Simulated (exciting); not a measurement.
Consider CaCl2 (Hydrophilite), space group Pnnm.

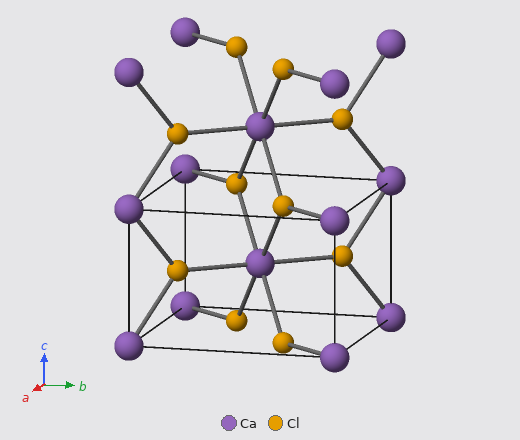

The structure (calcium purple, chlorine orange). 1×1×2 cells are drawn. Some periodic images of atoms are drawn too.

```xyz
6
Lattice="6.2400 0.0000 0.0000 0.0000 6.4300 0.0000 0.0000 0.0000 4.2000" Properties=species:S:1:pos:R:3 pbc="T T T"
Ca    3.1200    3.2150    2.1000
Ca    0.0000    0.0000    0.0000
Cl    1.4040    5.3047    2.1000
Cl    4.8360    1.1252    2.1000
Cl    4.5240    4.3403    0.0000
Cl    1.7160    2.0897    0.0000
```

Absorber: atom 1, with 2 Cl at 2.70 Å and 4 Cl at 2.77 Å (distorted octahedral, site symmetry 2/m). Method: exciting, all-electron LAPW+lo, LDA, exchange and screened direct term (singlet BSE), 2×2×4 shifted k points, 65 conduction bands, |G+q| up to 3 bohr⁻¹, full RPA screening with nempty = 105, Lorentzian half width 0.45 eV.

The database entry behind the starting cell differs from later determinations by our own check (axes up to 0.7 % off later determinations), so it need not match the best structure at ambient conditions.

Question: Predict the Ca K near-edge structure at this level.

Bound core exciton? Undecided on this mesh: the first bright state (over 5 % of the brightest) lies at -0.49 eV from the Kohn–Sham onset and at -0.74 eV from the lowest bare transition of its own mesh; weaker or dark states reach down to -7.47 eV. Maxima (height): 0.6 eV (0.76), 1.8 eV (0.69), 3.6 eV (1.00), 8.0 eV (0.42), 10.6 eV (0.33), 11.5 eV (0.34) and 16.5 eV (0.33); 1 lower ones aren't listed.

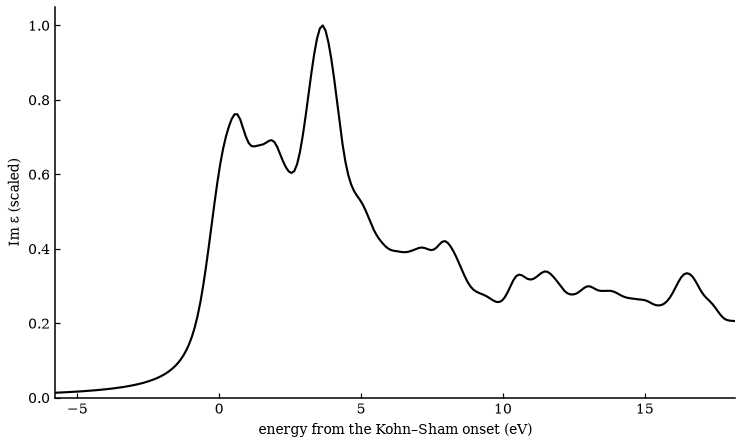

Energy from the Kohn–Sham onset, core level to the lowest empty state found on the meshes used; Im ε in relative units.

A mesh of 16 points doesn't converge binding energies, and fine structure above the first lines is partly noise of the mesh. The kernel cutoff is low for a compact core orbital, so the effect of exchange is a lower bound. The zero comes from the unshifted 3×2×4 ground-state mesh; it is exact only where the band minimum lies on that mesh. The Kohn–Sham onset, 3934 eV, is no photon energy (tabulated edge of the element: 4038.5 eV): the scale needs a rigid shift. No quasiparticle correction widens the gap or stretches the bands. Quadrupole transitions, which feed the pre-edge, are left out. Vibrations and energy-dependent lifetimes are left out. The structure is a published determination, not relaxed.

Measured cost of this study's runs, whether or not they are used above (exciting, LDA, LAPW, CaCl2, 6 atoms), all on 2 MPI ranks of Arm Neoverse N1, shared host:

| run | k-mesh | empty bands | runs | wall time |
| --- | --- | --- | --- | --- |
| SCF | 3×2×4 | – | 2 | 99 s to 1.7 min each |
| core-level BSE | 2×2×4 | 65 | 1 | 50 min |

Each time is that of one step. Some steps read the files of earlier runs, which need not all be listed here.

[Banner, clock and machine lines of the logs are left out without a mark of their own.]

[Logs are printed without paths, hosts, clocks, repeated set-up lines and the standing remarks that a program may print on its own settings, such as how far it seeks lower states.]

[Hosts, paths, dates, database ids (printed as entryN), source tags and the programs' standing remarks are cut or masked in the printed files.]
